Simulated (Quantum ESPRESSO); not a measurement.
# Neighbours in NaCl, shell by shell

NaCl, cubic, space group Fm3̄m (No. 225), with a = 5.466 Å. The picture shows the structure after relaxing cell and atoms with LDA in Quantum ESPRESSO.

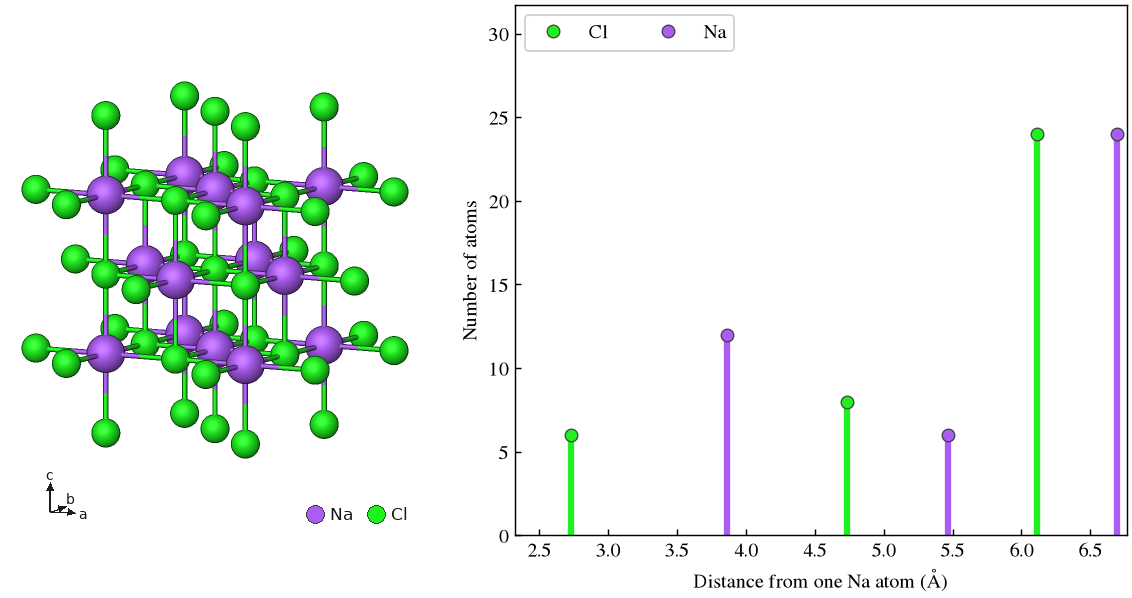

Counting outward from one Na, the atoms come in shells: 6 Cl at 2.73 Å, 12 Na at 3.87 Å, 8 Cl at 4.73 Å and 6 Na at 5.47 Å. These are the distances at which a pair distribution function of the crystal peaks. The nearest other Na atoms lie 3.87 Å away, 1.41 times as far as the first shell.

```
distance (Å)  element  atoms
       2.733       Cl      6
       3.865       Na     12
       4.734       Cl      8
       5.466       Na      6
       6.112       Cl     24
       6.695       Na     24
```

Run time: 11 s on 8 MPI ranks of Intel Xeon 6975P-C (Granite Rapids), shared host (Quantum ESPRESSO's pw.x, cell relaxation, LDA, NaCl, 2 atoms, k-mesh 8×8×8, cutoff 1197.3 eV).

[This study's Quantum ESPRESSO runs used version 7.5.]
